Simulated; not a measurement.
System: CdPd, space group P4/mmm (No. 123).

The given structure:
```yaml
crystal:
  lattice:
    - [3.02760, 0.00000, 0.00000]
    - [0.00000, 3.02760, 0.00000]
    - [0.00000, 0.00000, 3.63100]
  atoms:
    - { symbol: Cd, position: [0.00000, 0.00000, 0.00000] }
    - { symbol: Pd, position: [0.50000, 0.50000, 0.50000] }
```

How it was computed, with an electronic-structure code: biaxial strain in the xy plane and strain along z of a crystal, fractional coordinates fixed, by plane-wave density functional theory with PAW datasets, free energies less that of the undisturbed cell. Level: PBEsol, no spin polarisation.

```
       setting                   value
   wave cutoff                  420 eV
        k mesh                16×16×14
   occupations                Gaussian
smearing width                 0.15 eV
       k shift  (0, 0, 0) (mesh steps)
         start                as given
```

Describe the result: the map of the energy change over strain zz and strain xx = yy. The grid: strain zz −0.08, −0.04, 0, 0.04, 0.08 ; strain xx = yy −0.08, −0.04, 0, 0.04, 0.08.

At the origin the energy is lower than all eight neighbouring grid points, so a minimum lies at or close to the given structure. The energy change is least, 0 meV/atom, at strain zz of 0 and strain xx = yy of 0, and largest, 537 meV/atom, at strain zz of −0.08 and strain xx = yy of −0.08. Near the origin the softest direction lies along strain zz, turned by about 26° so that strain xx = yy takes the opposite sign; the curvature across the valley is 21.2 times that along it.

Energy change (meV/atom); rows strain xx = yy, columns strain zz:
|  | −0.08 | −0.04 | 0 | 0.04 | 0.08 |
| --- | --- | --- | --- | --- | --- |
| −0.08 | 537 | 345 | 213 | 130 | 89 |
| −0.04 | 208 | 101 | 38 | 12 | 17 |
| 0 | 50 | 10 | 0 | 16 | 54 |
| 0.04 | 10 | 21 | 52 | 99 | 161 |
| 0.08 | 50 | 100 | 161 | 233 | 313 |

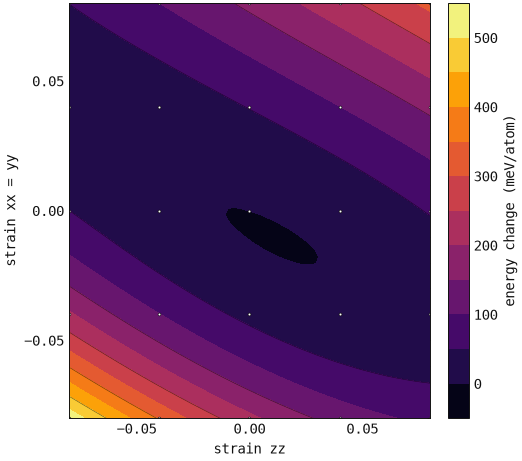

Limits of the calculation: reference crystal is not relaxed.

Timing: 25 of the runs behind this (PBEsol single point; inputs of 2 atoms) took 9.6 to 19 s of wall time each (median 14 s), on one thread of Arm Neoverse V1. Launch command: `dft run input.yaml --threads 1 --pin off --max-ram 2560MiB --backend cpu --events-out ev --progress --plain --runs-dir out`. The hosts were shared, so the times are rough. The program was a development build.
